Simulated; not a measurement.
**Single-point calculation, with input and output: C$_{4}$H$_{6}$Cl$_{2}$O$_{4}$Ti**

System: C$_{4}$H$_{6}$Cl$_{2}$O$_{4}$Ti (cis-TiCl2(OAc)2).
Method: RKS PBE-D4/def2-TZVP.

The geometry comes from this level: r2SCAN-D4/def2-SVP.

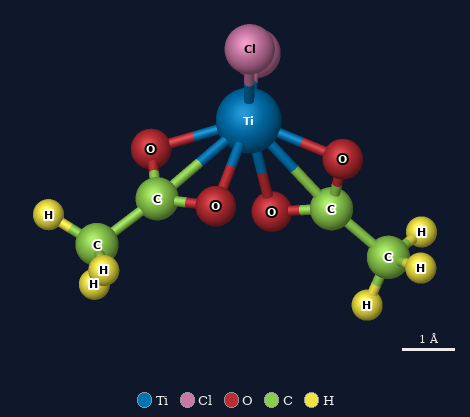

Fig. 1: The structure as given in the input (ball-and-stick view, seen at a tilt). Sticks mark near contacts.

Input
```yaml
crystal:
  periodic: [false, false, false]
  atoms:
    - {symbol: Ti, position_ang: [1.112484, 0.005241, 1.108394]}
    - {symbol: Cl, position_ang: [0.937314, -0.360872, 3.264345]}
    - {symbol: Cl, position_ang: [3.250981, 0.376292, 0.776469]}
    - {symbol: O, position_ang: [-1.035335, 0.229102, 0.908222]}
    - {symbol: C, position_ang: [-0.814408, 1.459883, 0.801566]}
    - {symbol: C, position_ang: [-1.878262, 2.467414, 0.545201]}
    - {symbol: O, position_ang: [0.422314, 1.833358, 0.891339]}
    - {symbol: H, position_ang: [-2.857225, 2.077374, 0.850472]}
    - {symbol: H, position_ang: [-1.898105, 2.669928, -0.538726]}
    - {symbol: H, position_ang: [-1.641613, 3.409250, 1.058023]}
    - {symbol: O, position_ang: [0.872160, -1.820414, 0.426466]}
    - {symbol: C, position_ang: [0.720075, -1.450774, -0.805963]}
    - {symbol: C, position_ang: [0.525950, -2.474060, -1.868552]}
    - {symbol: O, position_ang: [0.777545, -0.218299, -1.031674]}
    - {symbol: H, position_ang: [-0.084786, -3.303600, -1.487791]}
    - {symbol: H, position_ang: [1.514262, -2.881462, -2.138498]}
    - {symbol: H, position_ang: [0.076658, -2.018362, -2.759303]}
basis:
  gaussian: {orbitals: def2-TZVP, initial_orbitals: start.molden}
hamiltonian: {xc: pbe, dispersion: d4}
scf: {omitted_lower_state_checks: [starts]}
output: {orbitals: {seedname: orbitals}}
```

Launch command:
```bash
dft run in.yaml --threads 4 --pin off --events-out ev --progress --plain --max-ram 6963MiB
```

What the program printed
```
Functional definition: PBE
  name "PBE"
  cite "Perdew, Burke & Ernzerhof, Phys. Rev. Lett. 77, 3865 (1996) doi:10.1103/PhysRevLett.77.3865"
  parent pbe
  parameter kappa = 0.804
  parameter beta = 0.06672455060314922
  exchange = pbe_x(kappa = kappa, mu = beta*pi^2/3)
  correlation = pbe_c(beta = beta)
these checks for a lower state are left out or cut short: starts
2513 factors; their error is unknown
mean field evaluation 1: about -60578.6550 eV, gradient 1.9e1 eV
mean field evaluation 2: about -60579.0405 eV, gradient 4.9e-1 eV
mean field evaluation 4: about -60578.9938 eV, gradient 5.6e-1 eV
mean field evaluation 8: about -60578.9942 eV, gradient 2.3e-5 eV
mean field -60578.99423681 eV, -2226.2369762857 hartree, gradient 2.3e-5 eV, S^2 0.000000; 0 other end points of the search recorded, 0 dependent functions left out
reference -60578.99429849 eV, -2226.2369785523 hartree; 59, 59 occupied and 344, 344 virtual orbitals, 2513 factors
Total energy: -60579.53872912 eV, -2226.2569860089 hartree
Checks for a lower state left out: starts
```

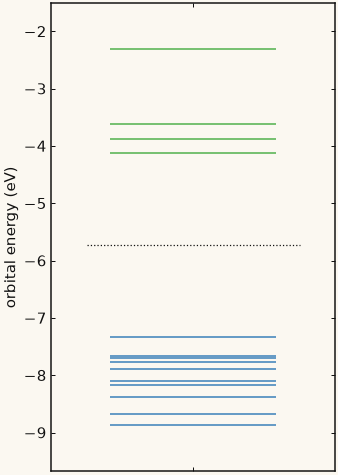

Fig. 2: Orbital energies near the frontier; the dotted line parts filled from empty levels, and levels within 0.02 eV of each other stand side by side. Highest filled −7.34 eV, lowest empty −4.13 eV, 3.21 eV apart.

Key numbers

- outcome: converged
- total energy: −60579.5387 eV
- mean-field energy: −60578.9943 eV
- dispersion energy: −0.5444 eV
- SCF solution under orbital rotations: stable
- HOMO: −7.34 eV
- LUMO: −4.13 eV
- hardware: 4 threads of Arm Neoverse V1, 23 GiB of memory available, shared host
- wall time: 10 s (CPU time 37 s)
- peak memory: 1 GiB
